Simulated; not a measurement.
Single-point calculation of Be$_{12}$Fe

The run: single-point calculation of Be$_{12}$Fe (I4/mmm, 13 atoms in the cell). Method and program: DFT PBE, scalar-relativistic, plane waves, PAW, spin-polarised.

The structure derives from a Materials Project entry. Figures and captions count atoms from 1; the log counts them from 0 in places.

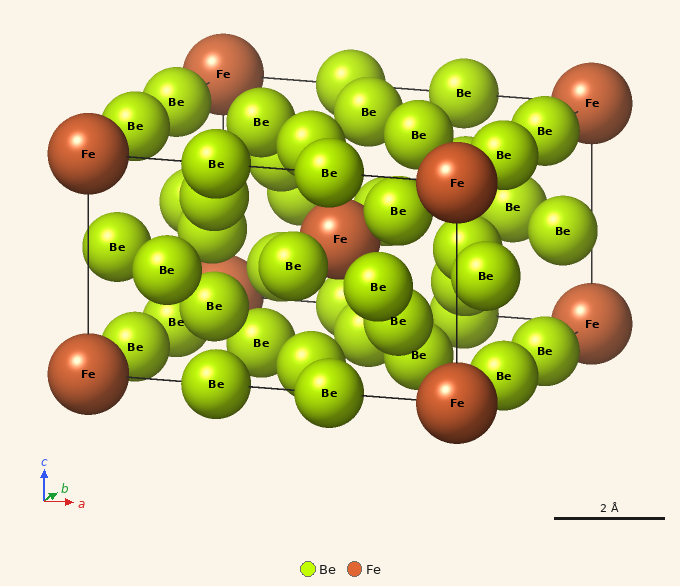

Fig. 1: The structure (spheres-only view of the cell 2 times as large as that of the calculation, set on its symmetry axes, seen slightly off an axis).

Key numbers:

| quantity | value |
| --- | --- |
| outcome | converged |
| space group (tolerance 0.01 Å) | I4/mmm (139) |
| electrons treated | 40 |
| free energy | −5594.1748 eV |
| Fermi energy | 8.837 eV |
| gap on the k-point mesh | none (metallic) |
| net moment of the cell | −0.42 μB |
| integrated absolute moment | 0.64 μB |
| pressure | −2.23 GPa |
| largest force (length of the vector) | 0.250 eV/Å |
| hardware | 4 threads of Intel Xeon (Granite Rapids), 12 GiB of memory available, shared host |
| wall time | 4.3 s (CPU time 16 s) |
| peak memory | 0.65 GiB |

Input file:
```yaml
crystal:
  lattice:
    - [-3.5849272475, 3.5849272475, 2.062065195]
    - [3.5849272475, -3.5849272475, 2.062065195]
    - [3.5849272475, 3.5849272475, -2.062065195]
  atoms:
    - { symbol: Be, position: [0.0, 0.0, 0.5] }
    - { symbol: Be, position: [0.5, 0.5, 0.5] }
    - { symbol: Be, position: [0.0, 0.5, 0.0] }
    - { symbol: Be, position: [0.5, 0.0, 0.0] }
    - { symbol: Be, position: [0.34667066, 0.0, 0.34667066] }
    - { symbol: Be, position: [0.65332934, 0.0, 0.65332934] }
    - { symbol: Be, position: [0.0, 0.65332934, 0.65332934] }
    - { symbol: Be, position: [0.0, 0.34667066, 0.34667066] }
    - { symbol: Be, position: [0.2864676, 0.5, 0.7864676] }
    - { symbol: Be, position: [0.7135324, 0.5, 0.2135324] }
    - { symbol: Be, position: [0.5, 0.7135324, 0.2135324] }
    - { symbol: Be, position: [0.5, 0.2864676, 0.7864676] }
    - { symbol: Fe, position: [0.0, 0.0, 0.0], spin: -4.0 }
basis:
  ecutwfc: 420
kpoints:
  mp_grid: { grid: [6, 6, 6] }
hamiltonian:
  xc: pbe
scf:
  occupations: { method: gaussian, width: 0.1 }
  lower_state_search: "off"
output:
  forces: true
  stress: true
  eigenvalues: true
  populations: true
magnetization:
  spin_polarized: true
```

Run as:
```bash
dft run input.yaml --threads 4 --pin off --max-ram 9216MiB --backend cpu --events-out ev --progress --plain --runs-dir out
```

Output:
```
Engine: dft, x86_64-unknown-linux-gnu
Pseudopotentials: kind: paw
Pseudopotential: Be, paw, valence charge 2, recommended cutoff 420 eV (normal), Be.paw
Pseudopotential: Fe, paw, valence charge 16, recommended cutoff 420 eV (normal), Fe.paw
Functional definition: PBE
  parameter kappa = 0.804
  parameter beta = 0.06672455060314922
  exchange = pbe_x(kappa = kappa, mu = beta*pi^2/3)
  correlation = pbe_c(beta = beta)
Crystal: 13 atoms, lattice volume = 106.004 Å³
Basis set: ecut = 420 eV, 2067 PW (Γ), exchange–correlation on 80×80×80 points (8 copies of the dense FFT grid, shifted against one another)
Bands: 35, of which v1, the nominal top of the filled ones, is band 20 counted from 1 (19 counted from 0)
Symmetry: 16 space group operations
Space group: I4/mmm (ITA 139), of the structure as read, at distance tolerance 4.7e-5 Å
Magnetic group: BNS 139.531 (UNI 1191), of the structure as read, at distance tolerance 4.7e-5 Å
k-points: 30 of 216
Non-local potential: Be, projectors of the file, l = 0: 2, l = 1: 2, l = 2: 1
Non-local potential: Fe, projectors of the file, l = 0: 3, l = 1: 2, l = 2: 3, l = 3: 1
PAW form: soft (Blöchl's): semilocal exchange-correlation on the pseudo side does not see the compensation charge
PAW one-centre angular grid: Be, 110 points (default); XC on 64 Gauss nodes
PAW one-centre angular grid: Fe, 590 points (default); XC on 64 Gauss nodes
Initial density: superposition of atomic densities (chi_scale 0.1, normalization cell)
Starting moments: Σ|m| = 4 μB on 1 of 13 sites
Initial wavefunctions: pseudopotential atomic-orbital guess
Functional: x = pbe(κ = 0.804, μ = 0.2195149727645171), c = pbe(β = 0.06672455060314922)
SCF iter   1: F=—  HF=-5595.525854 eV  |F-HF|=—  |Δ(HF+E_count)|=         —  Δρ=8.50e-2 (↑3.15e-2 ↓8.50e-2)  dr2=1.96e1  dr2_m=8.45e-1  M=-2.389 μB ∫|m|=3.780 μB  β_m=0.30  ethr=3.10e-3  ⟨swp⟩=8.1  Hψ=12459  notcnv=0  defer=25
preconditioner: auto → Kerker (q_TF=auto, 2.319 Å⁻¹)  [metal: Δε(μ)=0.014 eV  Ē_g=8.922 eV  σ=0.100 eV  W_gap=0.08  n_scr=16 (ndim 8)  ℏωp=20.4 eV  f_vac=0.000  D(μ)=2.96/eV (n_scr^D=16)]
spin=Collinear: Kerker preconditioning applied to the charge; magnetization (m = ρ↑ − ρ↓) channel mixes plain (no charge-response kernel on spin).
SCF iter   2: F=—  HF=-5595.293922 eV  |F-HF|=—  |Δ(HF+E_count)|=   2.32e-1  Δρ=1.54e-1 (↑1.54e-1 ↓2.19e-2)  dr2=2.46e1  dr2_m=6.22e0  M=-0.853 μB ∫|m|=2.168 μB  β_m=0.30  ethr=3.10e-3  ⟨swp⟩=3.0  Hψ=4339  notcnv=0  defer=498
SCF iter   3: F=—  HF=-5593.884826 eV  |F-HF|=—  |Δ(HF+E_count)|=    1.41e0  Δρ=5.13e-2 (↑2.02e-2 ↓5.13e-2)  dr2=2.81e0  dr2_m=1.11e0  M=-2.053 μB ∫|m|=3.557 μB  β_m=0.30  ethr=3.10e-3  ⟨swp⟩=2.4  Hψ=4134  notcnv=0  defer=497
Mixer restart at iter 3: flushing history
spin-set hold released at iteration 3 (the charge has settled, or the pull on large starting moments outlasts its swing): the magnetisation degrees of freedom join the quasi-Newton model from the next iteration; the mixer history was flushed
SCF iter   4: F=—  HF=-5593.952638 eV  |F-HF|=—  |Δ(HF+E_count)|=   6.78e-2  Δρ=7.69e-2 (↑7.69e-2 ↓2.30e-2)  dr2=3.92e0  dr2_m=2.30e0  M=-1.386 μB ∫|m|=2.772 μB  β_m=0.45  ethr=3.10e-3  ⟨swp⟩=2.3  Hψ=3218  notcnv=0  defer=495
SCF iter   5: F=—  HF=-5594.863228 eV  |F-HF|=—  |Δ(HF+E_count)|=   9.11e-1  Δρ=7.36e-2 (↑4.07e-2 ↓7.36e-2)  dr2=1.58e1  dr2_m=2.77e-1  M=-1.953 μB ∫|m|=3.283 μB  β_m=0.05  ethr=3.10e-3  ⟨swp⟩=2.9  Hψ=3831  notcnv=0  defer=471
SCF iter   6: F=—  HF=-5593.952025 eV  |F-HF|=—  |Δ(HF+E_count)|=   9.11e-1  Δρ=2.50e-2 (↑2.01e-2 ↓2.50e-2)  dr2=8.28e-2  dr2_m=4.84e-1  M=-1.404 μB ∫|m|=2.626 μB  β_m=0.24  ethr=3.10e-3  ⟨swp⟩=2.2  Hψ=3349  notcnv=0  defer=498
SCF iter   7: F=—  HF=-5594.042767 eV  |F-HF|=—  |Δ(HF+E_count)|=   9.07e-2  Δρ=2.62e-2 (↑2.62e-2 ↓1.39e-2)  dr2=3.22e-1  dr2_m=3.87e-1  M=-1.109 μB ∫|m|=2.215 μB  β_m=0.24  ethr=2.07e-4  ⟨swp⟩=2.0  Hψ=2885  notcnv=0  defer=476
SCF iter   8: F=—  HF=-5594.103044 eV  |F-HF|=—  |Δ(HF+E_count)|=   6.03e-2  Δρ=1.17e-2 (↑8.75e-3 ↓1.17e-2)  dr2=1.13e-2  dr2_m=9.93e-2  M=-0.978 μB ∫|m|=1.883 μB  β_m=0.62  ethr=2.07e-4  ⟨swp⟩=2.4  Hψ=3037  notcnv=0  defer=469
SCF iter   9: F=—  HF=-5594.125999 eV  |F-HF|=—  |Δ(HF+E_count)|=   2.30e-2  Δρ=9.21e-3 (↑9.21e-3 ↓7.58e-3)  dr2=6.00e-3  dr2_m=6.68e-2  M=-0.903 μB ∫|m|=1.695 μB  β_m=0.81  ethr=2.83e-5  ⟨swp⟩=1.8  Hψ=2693  notcnv=0  defer=471
SCF iter  10: F=—  HF=-5594.146070 eV  |F-HF|=—  |Δ(HF+E_count)|=   2.01e-2  Δρ=9.40e-3 (↑9.40e-3 ↓3.64e-3)  dr2=3.80e-2  dr2_m=4.08e-2  M=-0.826 μB ∫|m|=1.481 μB  β_m=0.62  ethr=1.50e-5  ⟨swp⟩=2.1  Hψ=2681  notcnv=0  defer=466
SCF iter  11: F=—  HF=-5594.164070 eV  |F-HF|=—  |Δ(HF+E_count)|=   1.80e-2  Δρ=3.76e-3 (↑1.88e-3 ↓3.76e-3)  dr2=9.83e-3  dr2_m=7.10e-3  M=-0.712 μB ∫|m|=1.190 μB  β_m=0.81  ethr=1.50e-5  ⟨swp⟩=2.1  Hψ=3077  notcnv=0  defer=466
SCF iter  12: F=—  HF=-5594.173368 eV  |F-HF|=—  |Δ(HF+E_count)|=   9.30e-3  Δρ=1.54e-3 (↑1.54e-3 ↓1.02e-3)  dr2=3.03e-4  dr2_m=1.49e-3  M=-0.534 μB ∫|m|=0.849 μB  β_m=0.90  ethr=1.50e-5  ⟨swp⟩=2.2  Hψ=3282  notcnv=0  defer=486
SCF iter  13: F=—  HF=-5594.174580 eV  |F-HF|=—  |Δ(HF+E_count)|=   1.21e-3  Δρ=1.02e-3 (↑1.02e-3 ↓6.40e-4)  dr2=2.60e-3  dr2_m=1.60e-4  M=-0.438 μB ∫|m|=0.667 μB  β_m=0.90  ethr=7.57e-7  ⟨swp⟩=2.0  Hψ=3119  notcnv=0  defer=496
SCF iter  14: F=—  HF=-5594.174738 eV  |F-HF|=—  |Δ(HF+E_count)|=   1.58e-4  Δρ=3.00e-4 (↑2.89e-4 ↓3.00e-4)  dr2=2.04e-4  dr2_m=3.68e-5  M=-0.447 μB ∫|m|=0.692 μB  β_m=0.95  ethr=7.57e-7  ⟨swp⟩=2.0  Hψ=2905  notcnv=0  defer=497
SCF iter  15: F=—  HF=-5594.174821 eV  |F-HF|=—  |Δ(HF+E_count)|=   8.38e-5  Δρ=5.51e-4 (↑5.51e-4 ↓3.13e-4)  dr2=8.37e-4  dr2_m=1.79e-5  M=-0.427 μB ∫|m|=0.660 μB  β_m=0.88  ethr=5.10e-7  ⟨swp⟩=2.1  Hψ=2523  notcnv=0  defer=497  recentre
SCF iter  16: F=—  HF=-5594.174788 eV  |F-HF|=—  |Δ(HF+E_count)|=   3.34e-5  Δρ=2.04e-4 (↑1.39e-4 ↓2.04e-4)  dr2=1.41e-4  dr2_m=2.66e-6  M=-0.432 μB ∫|m|=0.666 μB  β_m=0.83  ethr=5.10e-7  ⟨swp⟩=2.0  Hψ=1878  notcnv=0  defer=497
SCF iter  17: F=—  HF=-5594.174793 eV  |F-HF|=—  |Δ(HF+E_count)|=   5.00e-6  Δρ=3.26e-5 (↑3.13e-5 ↓3.26e-5)  dr2=1.10e-6  dr2_m=7.47e-7  M=-0.423 μB ∫|m|=0.652 μB  β_m=0.91  ethr=3.53e-7  ⟨swp⟩=1.6  Hψ=1749  notcnv=0  defer=497
SCF iter  18: F=—  HF=-5594.174803 eV  |F-HF|=—  |Δ(HF+E_count)|=   1.03e-5  Δρ=2.68e-5 (↑2.46e-5 ↓2.68e-5)  dr2=3.01e-6  dr2_m=6.96e-8  M=-0.420 μB ∫|m|=0.646 μB  β_m=0.91  ethr=2.74e-9  ⟨swp⟩=2.0  Hψ=2842  notcnv=0  defer=498
iter 19 did not close the SCF: its close was put off for a magnetic moment that had not settled (scf_convergence_deferred on its scf_iter line)
SCF iter  19: F=-5594.174803 eV  HF=-5594.174803 eV  |F-HF|=3.24e-8  |Δ(HF+E_count)|=   1.09e-7  Δρ=4.31e-6 (↑4.31e-6 ↓3.28e-6)  dr2=4.26e-8  dr2_m=6.52e-9  M=-0.418 μB ∫|m|=0.644 μB  β_m=0.96  ethr=2.50e-10  ⟨swp⟩=9.3  Hψ=10519  notcnv=0
iter 20 met the thresholds in force, and the SCF goes on: an eigenvalue changes by 0.75 meV, over its tolerance of 0.50 meV (output.eigenvalues, Limitations)
SCF iter  20: F=-5594.174803 eV  HF=-5594.174803 eV  |F-HF|=1.34e-8  |Δ(HF+E_count)|=   1.58e-8  Δρ=1.85e-6 (↑1.85e-6 ↓1.56e-6)  dr2=1.38e-8  dr2_m=1.15e-10  M=-0.418 μB ∫|m|=0.643 μB  β_m=0.96  ethr=1.06e-10  ⟨swp⟩=1.7  Hψ=5202  notcnv=0
SCF iter  21: F=-5594.174803 eV  HF=-5594.174803 eV  |F-HF|=2.37e-10  |Δ(HF+E_count)|=  3.94e-10  Δρ=2.93e-7 (↑2.93e-7 ↓1.66e-7)  dr2=2.47e-10  dr2_m=5.06e-12  M=-0.418 μB ∫|m|=0.643 μB  ethr=3.46e-11  ⟨swp⟩=1.1  Hψ=3983  notcnv=0
SCF 1 converged in 21 iterations: F = -5594.174803 eV  dr2 = 2.47e-10
  greatest PAW one-centre occupation: 1.000 electrons in one spin orbital (limit 2), on the Fe atom at site 12 (counted from 0), in its partial waves of l = 0
```

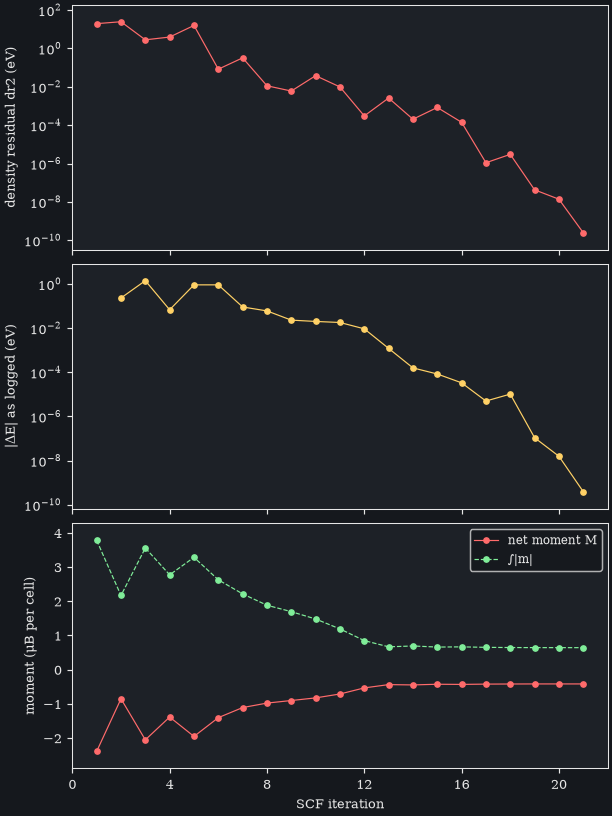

Fig. 2: Convergence of the self-consistent field: density residual dr2, size of the energy change and magnetic moment against the SCF iteration. The residual falls unevenly and jumps up by a factor of two or more 6 times on the way down. The net moment goes from −2.4 to −0.4 μB per cell.

```
SCF converged after 21 iterations
an eigenvalue changed by more than its tolerance at an iteration that met the thresholds in force, so the SCF went on 1 time: the last check found none over its tolerance
Magnetization: -0.4180 μB (19.7910 up, 20.2090 down)
Absolute magnetization: 0.6441 μB (∫|ρ↑−ρ↓|, with the PAW one-centre terms)
Spin contamination: 0.0247 ħ² per cell (⟨S²⟩ above its minimum at these occupations)
Per-site moments (μB) at R_I (Å): [(-0.0004108973786668898, 0.8506018929375002), (-0.000410897378666907, 0.8506018929375002), (-0.00041089737866682865, 0.8506018929375002), (-0.00041089737866673774, 0.8506018929375002), (0.004316210423030587, 0.8996247539795181), (0.004316210423030558, 0.8996247539795181), (0.004316210423030422, 0.8996247539795181), (0.004316210423030425, 0.8996247539795181), (0.0052699881679850475, 0.8597750129898604), (0.00526998816798504, 0.8597750129898606), (0.005269988167984953, 0.8597750129898606), (0.005269988167984967, 0.8597750129898604), (-0.4782656803550525, 1.025301003327817)]
Free energy (F): -5594.174803 eV
Harris-Foulkes:  -5594.174803 eV  (|F-HF|=2.37e-10)
Internal energy: -5594.160299 eV  (E = F + TS)
E sigma→0 (E₀):  -5594.167551 eV
Entropy (-TS):   -0.014505 eV (-1.116 meV/atom)
Fermi energy:    8.836771 eV
--- Per-component energies (eV) ---
  E_band       = -265.237414
  E_kinetic    = 604.098003
  E_local      = -3605.065074  (includes V_loc(G=0)·N_el)
  E_nonlocal   = 271.507233
  E_hartree    = 1590.178409
  E_xc         = -355.821812
  E_vxc        = -402.100909  (∫ρ·V_xc dr)
  E_paw        = -2080.091860  (= ΣΔE_a)
  E_vpaw       = -314.033104  (= ΣTr[D̂ρ^β])
  E_aug_tail   = 0.000872  (compensation charges beyond the density's cutoff)
  E_ewald      = -2018.966071
  E_smearing   = -0.014505  (= −TS)
  E_closure    = -0.000000  (closes the sum)
  Σ components = -5594.174803   (vs F -5594.174803, Δ=0.00e0)
--- Forces (eV/Å), atoms counted from 1 ---
  atom   1  Be    -0.00000000    -0.00000000    -0.00000000
  atom   2  Be    -0.00000000    -0.00000000     0.00000000
  atom   3  Be     0.00000000    -0.00000000     0.00000000
  atom   4  Be    -0.00000000    -0.00000000    -0.00000000
  atom   5  Be    -0.00000000    -0.11133504     0.00000000
  atom   6  Be     0.00000000     0.11133504    -0.00000000
  atom   7  Be     0.11133504     0.00000000     0.00000000
  atom   8  Be    -0.11133504     0.00000000    -0.00000000
  atom   9  Be     0.00000000     0.24964230     0.00000000
  atom  10  Be    -0.00000000    -0.24964230     0.00000000
  atom  11  Be    -0.24964230     0.00000000    -0.00000000
  atom  12  Be     0.24964230     0.00000000     0.00000000
  atom  13  Fe    -0.00000000     0.00000000     0.00000000
  max |Σ_I F_I| component: 5.55e-17 eV/Å
--- Stress (GPa, compression-positive) ---
       -1.988318      -0.000000       0.000000
       -0.000000      -1.988318      -0.000000
        0.000000      -0.000000      -2.723647
  P = ⅓ Tr σ = -2.2334 GPa (-22.334 kbar)
--- Band table (eV; the first three rows and the last of 60) ---
  k-point 0 ↑: bands = ["-77.5231", "-43.6127", "-43.6127", "-43.5743", "-1.8992", "1.7564", "2.4904", "2.4904", "2.9959", "5.2220", "5.2220", "5.4588", "5.8120", "5.8120", "6.3324", "6.3324", "6.5503", "6.7101", "6.9710", "8.5286", "8.5805", "9.7423", "9.7423", "10.6739", "12.2088", "12.5844", "14.5072", "14.5683", "15.1498", "15.5923", "15.8990", "15.8990", "17.0474", "17.6889", "18.2249"]
  k-point 1 ↑: bands = ["-77.5231", "-43.6127", "-43.6127", "-43.5743", "-1.7786", "1.0446", "2.4252", "2.5800", "4.0573", "4.8195", "4.8332", "5.1767", "5.6062", "5.6758", "6.2386", "6.8067", "6.9233", "6.9876", "7.2017", "8.6388", "8.6709", "9.6320", "10.0542", "10.9581", "12.3766", "12.7554", "13.6007", "14.0214", "14.8232", "15.2385", "15.9642", "16.0277", "16.4937", "17.4793", "17.6110"]
  k-point 2 ↑: bands = ["-77.5231", "-43.6127", "-43.6127", "-43.5743", "-1.4212", "0.0442", "2.7517", "2.8315", "4.0647", "4.1521", "4.8658", "5.2108", "5.6061", "5.6404", "6.0826", "7.0064", "7.4144", "7.6546", "7.7538", "8.6158", "9.0670", "9.2613", "10.8447", "10.9896", "12.7094", "12.8471", "13.3449", "13.6087", "14.0725", "14.1273", "15.0003", "15.3584", "16.2482", "16.8111", "16.8960"]
  k-point 29 ↓: bands = ["-78.0660", "-44.1753", "-44.1753", "-44.0409", "0.0024", "0.1728", "0.1728", "0.8903", "4.3645", "4.6862", "5.1491", "6.2297", "6.3285", "6.3285", "6.3346", "6.7699", "6.8434", "9.3586", "9.3586", "9.5185", "9.5185", "10.1775", "10.4172", "10.4366", "11.3316", "11.5537", "11.5537", "12.7126", "13.3191", "13.4707", "13.4707", "13.5584", "14.5823", "14.5823", "15.8357"]
--- Löwdin populations: 13 sites ---
  site symbol       q [e]    m [muB]
     0     Be      1.2731     0.0030
     1     Be      1.2731     0.0030
     2     Be      1.2731     0.0030
     3     Be      1.2731     0.0030
     4     Be      1.2428    -0.0027
     5     Be      1.2428    -0.0027
     6     Be      1.2428    -0.0027
     7     Be      1.2428    -0.0027
     8     Be      1.2369     0.0027
     9     Be      1.2369     0.0027
    10     Be      1.2369     0.0027
    11     Be      1.2369     0.0027
    12     Fe     16.5014    -0.4754
  spilling = 0.212184 (of n_electrons = 40.000000)
```

File populations.tsv:
```
# site	symbol	l	j	q_up	q_dn
# orbitals = lowdin
# n_electrons = 40.000000
# spilling = 0.212184
0	Be	0_2S	-	0.638064	0.635067
1	Be	0_2S	-	0.638064	0.635067
2	Be	0_2S	-	0.638064	0.635067
3	Be	0_2S	-	0.638064	0.635067
4	Be	0_2S	-	0.620083	0.622749
5	Be	0_2S	-	0.620083	0.622749
6	Be	0_2S	-	0.620083	0.622749
7	Be	0_2S	-	0.620083	0.622749
8	Be	0_2S	-	0.619788	0.617071
9	Be	0_2S	-	0.619788	0.617071
10	Be	0_2S	-	0.619788	0.617071
11	Be	0_2S	-	0.619788	0.617071
12	Fe	0_3S	-	0.997356	0.997299
12	Fe	0_4S	-	0.546887	0.551709
12	Fe	1_3P	-	2.999394	2.999412
12	Fe	2_3D	-	3.469325	3.939973
```

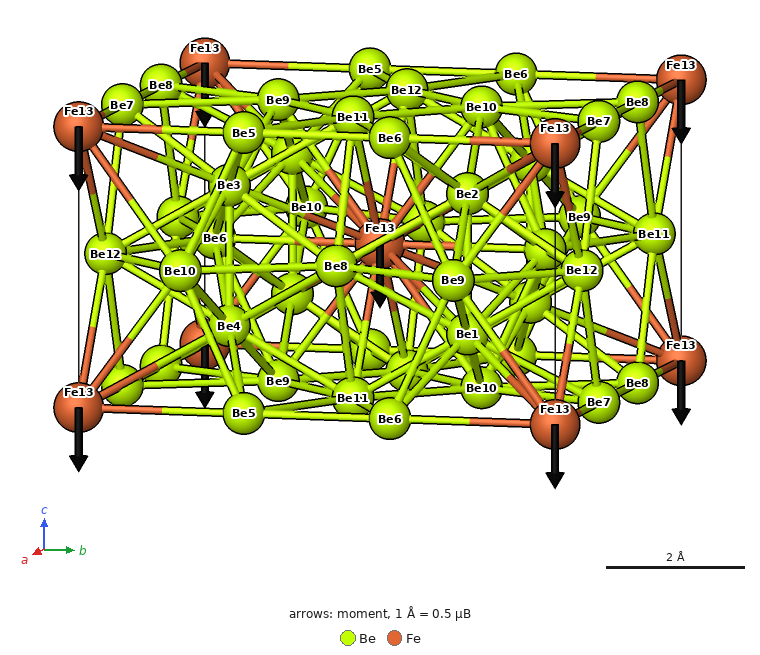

Fig. 3: Magnetic moments of the sites as black arrows (ball-and-stick view of the cell 2 times as large as that of the calculation, set on its symmetry axes, seen slightly off an axis; atoms are numbered from 1 in the order of the input); small moments hardly show. The run is collinear, so the axis drawn is arbitrary. Site moments: Fe13 (−0.48 μB). They are counted near the atoms and needn't add up to the moment of the cell.

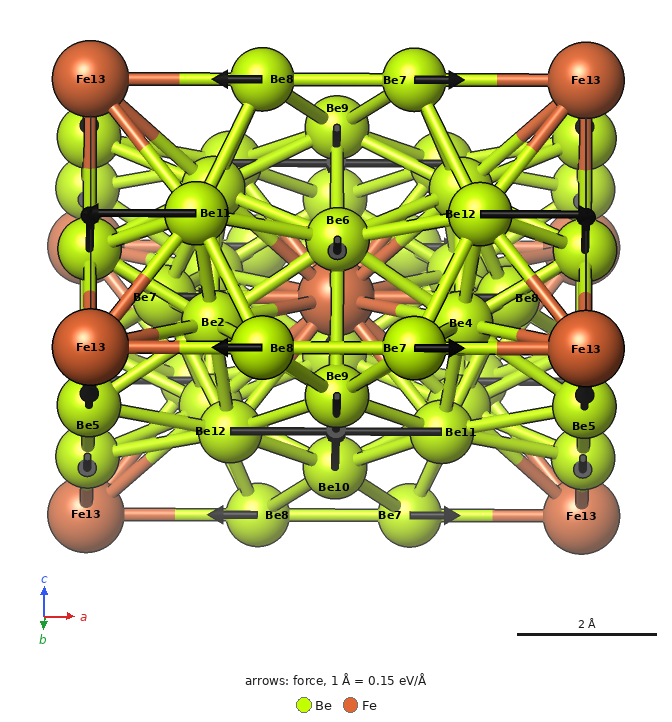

Fig. 4: Forces on the atoms as black arrows (ball-and-stick view of the cell 2 times as large as that of the calculation, set on its symmetry axes, seen at an oblique angle; atoms are numbered from 1 in the order of the input). The largest act on Be9, Be10, Be11, Be12 (0.25 eV/Å); Be5, Be6, Be7, Be8 (0.11 eV/Å). The geometry is not a stationary point of this energy.
